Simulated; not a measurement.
**Single-point calculation of Sc$_{3}$Cu$_{3}$C (part 1 of 2)**

- system: Sc$_{3}$Cu$_{3}$C (slab, 7 atoms in the cell)
- method: DFT PBEsol, scalar-relativistic, plane waves, PAW, spin-polarised

The structure derives from an entry of the Crystallography Open Database. Figures and captions count atoms from 1; the log counts them from 0 in places.

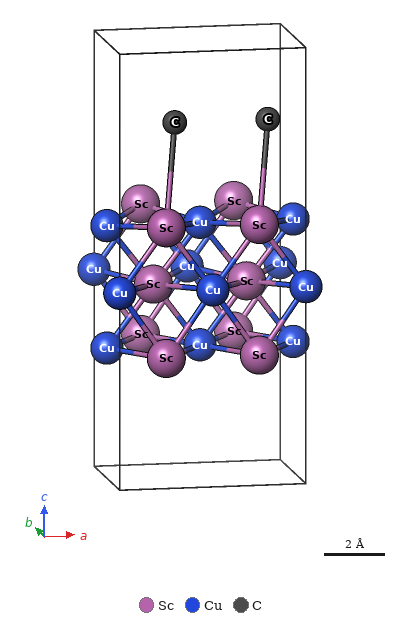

Figure 1. The input geometry (ball-and-stick view of the 2 × 1 repeat of the cell, with the vacuum cut short, seen slightly off an axis).

### Input
```yaml
crystal:
  lattice:
    - [3.2093868944, 0.0, 0.0]
    - [0.0, 4.538758473, 0.0]
    - [0.0, 0.0, 21.4956263367]
  atoms:
    - { symbol: Sc, position: [0.5, 0.0, 0.1860843661] }
    - { symbol: Cu, position: [0.0, 0.5, 0.1860843661] }
    - { symbol: Sc, position: [0.5, 0.5, 0.2858943011] }
    - { symbol: Cu, position: [0.0, 0.0, 0.2930883129] }
    - { symbol: Sc, position: [0.5, 0.0, 0.3952258103] }
    - { symbol: Cu, position: [0.0, 0.5, 0.3821727578] }
    - { symbol: C, position: [0.625, 0.125, 0.5585148415], spin: 2.0 }
basis:
  ecutwfc: 420
kpoints:
  mp_grid: { grid: [8, 6, 1] }
hamiltonian:
  xc: pbesol
scf:
  occupations: { method: gaussian, width: 0.1 }
output:
  forces: true
  eigenvalues: true
  populations: true
magnetization:
  spin_polarized: true
efield:
  axis: 3
  dipole_correction: true
  ramp_width: 0.04
```

Run on 1 thread of Intel Xeon @ 2.50GHz (Skylake/Cascade Lake), 189 GiB of memory available, shared host.

Run as:
```bash
dft run input.yaml --threads 1 --pin off --max-ram 3072MiB --backend cpu --events-out ev --progress --plain --runs-dir out
```

### The program's output
```
Engine: dft, x86_64-unknown-linux-gnu
Pseudopotentials: kind: paw
Pseudopotential: Sc, paw, valence charge 11, recommended cutoff 420 eV (normal), Sc.paw
Pseudopotential: Cu, paw, valence charge 19, recommended cutoff 420 eV (normal), Cu.paw
Pseudopotential: C, paw, valence charge 4, recommended cutoff 420 eV (normal), C.paw
Functional definition: PBEsol
  exchange = pbesol_x
  correlation = pbesol_c
Crystal: 7 atoms, lattice volume = 313.119 Å³
Basis set: ecut = 420 eV, 6139 PW (Γ), exchange–correlation on 48×64×288 points (8 copies of the dense FFT grid, shifted against one another)
Bands: 58, of which v1, the nominal top of the filled ones, is band 47 counted from 1 (46 counted from 0)
Symmetry: 1 space group operations
k-points: 26 of 48 (time reversal used)
Non-local potential: Sc, projectors of the file, l = 0: 3, l = 1: 2, l = 2: 3, l = 3: 1
Non-local potential: Cu, projectors of the file, l = 0: 3, l = 1: 2, l = 2: 3, l = 3: 1
Non-local potential: C, projectors of the file, l = 0: 2, l = 1: 2, l = 2: 1
PAW form: soft (Blöchl's): semilocal exchange-correlation on the pseudo side does not see the compensation charge
PAW frozen core: Sc, regenerated for the run's functional, and the local potential with it (the file was generated under x = pbe(κ = 0.804, μ = 0.2195149727645171), c = pbe(β = 0.06672455060314922))
PAW frozen core: Cu, regenerated for the run's functional, and the local potential with it (the file was generated under x = pbe(κ = 0.804, μ = 0.2195149727645171), c = pbe(β = 0.06672455060314922))
PAW frozen core: C, regenerated for the run's functional, and the local potential with it (the file was generated under x = pbe(κ = 0.804, μ = 0.2195149727645171), c = pbe(β = 0.06672455060314922))
PAW one-centre angular grid: Sc, 590 points (default); XC on 64 Gauss nodes
PAW one-centre angular grid: Cu, 590 points (default); XC on 64 Gauss nodes
PAW one-centre angular grid: C, 110 points (default); XC on 64 Gauss nodes
Initial density: superposition of atomic densities (neutral atoms: chi_scale 0, normalization atom)
Starting moments: Σ|m| = 2 μB on 1 of 7 sites
Initial wavefunctions: pseudopotential atomic-orbital guess
Functional: x = pbesol(κ = 0.804, μ = 0.12345679012345678), c = pbesol(β = 0.046)
SCF iter   1: F=—  HF=-26347.094601 eV  |F-HF|=—  |Δ(HF+E_count)|=         —  Δρ=9.60e-2 (↑9.54e-2 ↓9.60e-2)  dr2=9.71e1  dr2_m=2.67e-2  M=2.164 μB ∫|m|=2.300 μB  β_m=1.00  ethr=3.10e-3  p=0.000 e·Å  D=3.08e-6 V/Å  ΔV_dip=-0.00 eV  dr2_dipole=4.47e-1  V_vac-E_F(+/−)=5.92/5.92 eV  ⟨swp⟩=8.3  Hψ=12966  notcnv=0
Mixer restart at iter 1: flushing history
efield: sawtooth ramp at fractional position 0.8523 (placed from the atoms, in the widest stretch of the axis that holds none; the zero of the levels goes with the place), width 0.0400; the density the first Hamiltonian is built on has a dipole p = 0.000 e·Å; the dipole correction subtracts the counter field D = 3.08e-6 V/Å, which shifts the + side's vacuum level by -0.00 eV against the − side's; the planar-averaged density in the ramp window peaks in size at 7.2e-6 e/Å³
preconditioner: auto → LDOS  [metal: Δε(μ)=0.013 eV  Ē_g=3.545 eV  σ=0.100 eV  W_gap=0.07  n_scr=50 (ndim 8)  ℏωp=14.2 eV  f_vac=0.527  D(μ)=8.13/eV (n_scr^D=50)]
spin=Collinear: LDOS preconditioning applied to the charge; magnetization (m = ρ↑ − ρ↓) channel mixes plain (no charge-response kernel on spin).
SCF iter   2: F=—  HF=-26340.365519 eV  |F-HF|=—  |Δ(HF+E_count)|=    6.73e0  Δρ=3.15e-2 (↑3.15e-2 ↓3.08e-2)  dr2=1.59e1  dr2_m=5.41e-3  M=2.267 μB ∫|m|=2.381 μB  β_m=0.36  ethr=3.10e-3  p=-0.035 e·Å  D=-2.03e-2 V/Å  ΔV_dip=0.44 eV  dr2_dipole=2.85e-1  V_vac-E_F(+/−)=5.82/5.38 eV  ⟨swp⟩=2.9  Hψ=6482  notcnv=0  defer=134
density mixer auto → msr1: a metal under ldos (density of states about μ 1.96 of a free-electron gas's, 50 screened modes)
SCF iter   3: F=—  HF=-26339.654539 eV  |F-HF|=—  |Δ(HF+E_count)|=   7.11e-1  Δρ=2.83e-2 (↑2.83e-2 ↓2.83e-2)  dr2=1.04e1  dr2_m=3.19e-3  M=2.325 μB ∫|m|=2.434 μB  β_m=0.37  ethr=3.10e-3  p=-0.098 e·Å  D=-5.64e-2 V/Å  ΔV_dip=1.21 eV  dr2_dipole=2.02e-1  V_vac-E_F(+/−)=5.75/4.53 eV  ⟨swp⟩=2.2  Hψ=3921  notcnv=0  defer=147
SCF iter   4: F=—  HF=-26339.060396 eV  |F-HF|=—  |Δ(HF+E_count)|=   5.94e-1  Δρ=1.55e-2 (↑1.55e-2 ↓1.53e-2)  dr2=3.83e0  dr2_m=7.19e-3  M=2.371 μB ∫|m|=2.463 μB  β_m=0.48  ethr=3.10e-3  p=-0.147 e·Å  D=-8.47e-2 V/Å  ΔV_dip=1.82 eV  dr2_dipole=6.29e-2  V_vac-E_F(+/−)=5.77/3.95 eV  ⟨swp⟩=2.1  Hψ=4263  notcnv=0  defer=147
SCF iter   5: F=—  HF=-26338.937588 eV  |F-HF|=—  |Δ(HF+E_count)|=   1.23e-1  Δρ=1.40e-2 (↑1.39e-2 ↓1.40e-2)  dr2=2.28e0  dr2_m=6.07e-3  M=2.340 μB ∫|m|=2.416 μB  β_m=0.39  ethr=3.10e-3  p=-0.172 e·Å  D=-9.94e-2 V/Å  ΔV_dip=2.14 eV  dr2_dipole=1.39e-4  V_vac-E_F(+/−)=5.97/3.83 eV  ⟨swp⟩=2.2  Hψ=4335  notcnv=0  defer=143
SCF iter   6: F=—  HF=-26338.743474 eV  |F-HF|=—  |Δ(HF+E_count)|=   1.94e-1  Δρ=3.83e-3 (↑3.83e-3 ↓3.73e-3)  dr2=2.10e-1  dr2_m=4.48e-3  M=2.316 μB ∫|m|=2.378 μB  β_m=0.39  ethr=2.43e-3  p=-0.183 e·Å  D=-1.05e-1 V/Å  ΔV_dip=2.27 eV  dr2_dipole=3.61e-6  V_vac-E_F(+/−)=6.09/3.83 eV  ⟨swp⟩=2.0  Hψ=4291  notcnv=0  defer=143
SCF iter   7: F=—  HF=-26338.737801 eV  |F-HF|=—  |Δ(HF+E_count)|=         —  Δρ=1.91e-3 (↑1.91e-3 ↓1.72e-3)  dr2=3.84e-2  dr2_m=2.34e-3  M=2.305 μB ∫|m|=2.361 μB  β_m=0.39  ethr=2.24e-4  p=-0.188 e·Å  D=-1.09e-1 V/Å  ΔV_dip=2.33 eV  dr2_dipole=3.50e-4  V_vac-E_F(+/−)=6.15/3.81 eV  ⟨swp⟩=2.0  Hψ=4788  notcnv=0  defer=156
SCF iter   8: F=—  HF=-26338.742113 eV  |F-HF|=—  |Δ(HF+E_count)|=   4.31e-3  Δρ=1.01e-3 (↑1.01e-3 ↓7.80e-4)  dr2=1.14e-2  dr2_m=8.86e-4  M=2.300 μB ∫|m|=2.351 μB  β_m=0.59  ethr=4.08e-5  p=-0.191 e·Å  D=-1.10e-1 V/Å  ΔV_dip=2.37 eV  dr2_dipole=1.17e-3  V_vac-E_F(+/−)=6.17/3.80 eV  ⟨swp⟩=2.0  Hψ=4045  notcnv=0  defer=167
SCF iter   9: F=—  HF=-26338.745200 eV  |F-HF|=—  |Δ(HF+E_count)|=   3.09e-3  Δρ=6.45e-4 (↑6.45e-4 ↓5.80e-4)  dr2=3.71e-3  dr2_m=5.67e-5  M=2.300 μB ∫|m|=2.346 μB  β_m=0.56  ethr=1.21e-5  p=-0.191 e·Å  D=-1.11e-1 V/Å  ΔV_dip=2.38 eV  dr2_dipole=3.21e-4  V_vac-E_F(+/−)=6.18/3.80 eV  ⟨swp⟩=2.0  Hψ=4232  notcnv=0  defer=172
SCF iter  10: F=—  HF=-26338.745098 eV  |F-HF|=—  |Δ(HF+E_count)|=   1.02e-4  Δρ=2.76e-4 (↑2.76e-4 ↓2.38e-4)  dr2=1.23e-3  dr2_m=1.41e-5  M=2.302 μB ∫|m|=2.347 μB  β_m=0.52  ethr=3.95e-6  p=-0.192 e·Å  D=-1.11e-1 V/Å  ΔV_dip=2.39 eV  dr2_dipole=3.90e-4  V_vac-E_F(+/−)=6.17/3.78 eV  ⟨swp⟩=2.0  Hψ=4153  notcnv=0  defer=172
SCF iter  11: F=—  HF=-26338.745044 eV  |F-HF|=—  |Δ(HF+E_count)|=   5.45e-5  Δρ=6.33e-5 (↑5.94e-5 ↓6.33e-5)  dr2=1.55e-4  dr2_m=3.56e-6  M=2.305 μB ∫|m|=2.349 μB  β_m=0.59  ethr=1.31e-6  p=-0.192 e·Å  D=-1.11e-1 V/Å  ΔV_dip=2.39 eV  dr2_dipole=8.96e-5  V_vac-E_F(+/−)=6.16/3.78 eV  ⟨swp⟩=2.0  Hψ=3920  notcnv=0  defer=172
SCF iter  12: F=—  HF=-26338.745045 eV  |F-HF|=—  |Δ(HF+E_count)|=   1.30e-6  Δρ=4.12e-5 (↑4.12e-5 ↓3.61e-5)  dr2=1.24e-5  dr2_m=1.29e-6  M=2.306 μB ∫|m|=2.350 μB  β_m=0.66  ethr=1.65e-7  p=-0.192 e·Å  D=-1.11e-1 V/Å  ΔV_dip=2.38 eV  dr2_dipole=2.23e-6  V_vac-E_F(+/−)=6.16/3.78 eV  ⟨swp⟩=2.0  Hψ=4237  notcnv=0  defer=172
SCF iter  13: F=—  HF=-26338.745049 eV  |F-HF|=—  |Δ(HF+E_count)|=   4.05e-6  Δρ=1.56e-5 (↑1.56e-5 ↓9.24e-6)  dr2=1.13e-6  dr2_m=2.15e-7  M=2.306 μB ∫|m|=2.350 μB  β_m=0.83  ethr=1.32e-8  p=-0.192 e·Å  D=-1.11e-1 V/Å  ΔV_dip=2.38 eV  dr2_dipole=2.65e-8  V_vac-E_F(+/−)=6.16/3.78 eV  ⟨swp⟩=2.0  Hψ=4282  notcnv=0  defer=172
SCF iter  14: F=—  HF=-26338.745050 eV  |F-HF|=—  |Δ(HF+E_count)|=   1.15e-6  Δρ=9.67e-6 (↑9.67e-6 ↓9.22e-6)  dr2=7.71e-7  dr2_m=8.65e-9  M=2.306 μB ∫|m|=2.350 μB  β_m=0.76  ethr=1.21e-9  p=-0.192 e·Å  D=-1.11e-1 V/Å  ΔV_dip=2.38 eV  dr2_dipole=1.53e-9  V_vac-E_F(+/−)=6.16/3.78 eV  ⟨swp⟩=2.5  Hψ=4295  notcnv=0  defer=172
SCF iter  15: F=—  HF=-26338.745050 eV  |F-HF|=—  |Δ(HF+E_count)|=   3.83e-8  Δρ=5.56e-6 (↑5.56e-6 ↓5.42e-6)  dr2=2.24e-7  dr2_m=1.49e-9  M=2.306 μB ∫|m|=2.350 μB  β_m=0.58  ethr=8.21e-10  p=-0.192 e·Å  D=-1.11e-1 V/Å  ΔV_dip=2.38 eV  dr2_dipole=6.95e-9  V_vac-E_F(+/−)=6.16/3.78 eV  ⟨swp⟩=2.0  Hψ=5296  notcnv=0  defer=172
SCF iter  16: F=-26338.745050 eV  HF=-26338.745050 eV  |F-HF|=8.63e-8  |Δ(HF+E_count)|=   2.36e-8  Δρ=1.89e-6 (↑1.89e-6 ↓1.11e-6)  dr2=8.46e-8  dr2_m=1.62e-9  M=2.306 μB ∫|m|=2.350 μB  ethr=1.06e-10  p=-0.192 e·Å  D=-1.11e-1 V/Å  ΔV_dip=2.38 eV  dr2_dipole=4.14e-8  V_vac-E_F(+/−)=6.16/3.78 eV  ⟨swp⟩=12.2  Hψ=14504  notcnv=0
WARN: efield: at this solve's end the planar-averaged density reaches 1.20e-5 e/Å³ inside the ramp window [0.8058, 0.9388] (bound 1e-5 e/Å³), and -5.17e-6 e/Å³ on another of its planes; by the running means of the window's planes the mean density over a ramp is at most 1.09e-5 e/Å³, which is held to the bound (the quickstart, § The vacuum guard, A window that rings); the window's nearer edge stands 5.32 Å from this solve's nearest atom along the axis. Its work functions, free energy, forces, stress, dipole, levels and responses can be off, and this figure does not tell by how much. A short vacuum, a low `basis.ecutwfc` or `basis.ecutrho_ratio` and negative occupations (`scf.occupations.method`) can put density there. See the manual's quickstart, § The vacuum guard
SCF 1 converged in 16 iterations: F = -26338.745050 eV  dr2 = 8.46e-8
  greatest PAW one-centre occupation: 1.000 electrons in one spin orbital (limit 2), on the Cu atom at site 1 (counted from 0), in its partial waves of l = 0
```

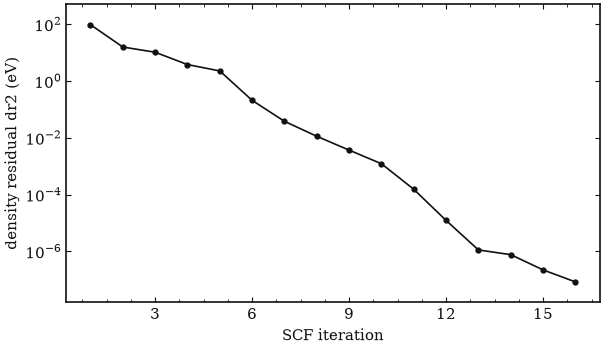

Figure 2. Convergence of the self-consistent field: density residual dr2 against the SCF iteration. The residual falls at every step.

```
SCF converged after 16 iterations
Magnetization: 2.3059 μB (48.1529 up, 45.8471 down)
Absolute magnetization: 2.3538 μB (∫|ρ↑−ρ↓|, with the PAW one-centre terms)
Spin contamination: 0.1372 ħ² per cell (⟨S²⟩ above its minimum at these occupations)
Per-site moments (μB) at R_I (Å): [(0.014963159989547885, 1.1465068647195784), (0.002702399531226828, 1.105170020511207), (-0.0003941730684397524, 1.0802573570657545), (0.00423197202564498, 1.121765133420124), (0.031699994982948315, 1.121765133420124), (0.0030934934758713923, 1.0802573570657545), (1.8183391931415749, 1.3238720939400002)]
Free energy (F): -26338.745050 eV
Harris-Foulkes:  -26338.745050 eV  (|F-HF|=8.63e-8)
Internal energy: -26338.714851 eV  (E = F + TS)
E sigma→0 (E₀):  -26338.729951 eV
Entropy (-TS):   -0.030199 eV (-4.314 meV/atom)
Fermi energy:    1.190272 eV
Dipole field:    D = -0.111015 V/Å  (p = -0.192101 e·Å, saw-weighted, corrected)
Work function:   Φ+ = 6.1620 eV   Φ− = 3.7756 eV
Levels:          The Fermi level and band energies are counted from a zero that moves with the ramp; work functions are not
```

Cost: the PBEsol single point behind this (7 atoms in its input) took 5.1 min of wall time on one thread of Intel Xeon at 2.5 GHz (Skylake/Cascade Lake). The machine was shared with other jobs. The program was a development build.
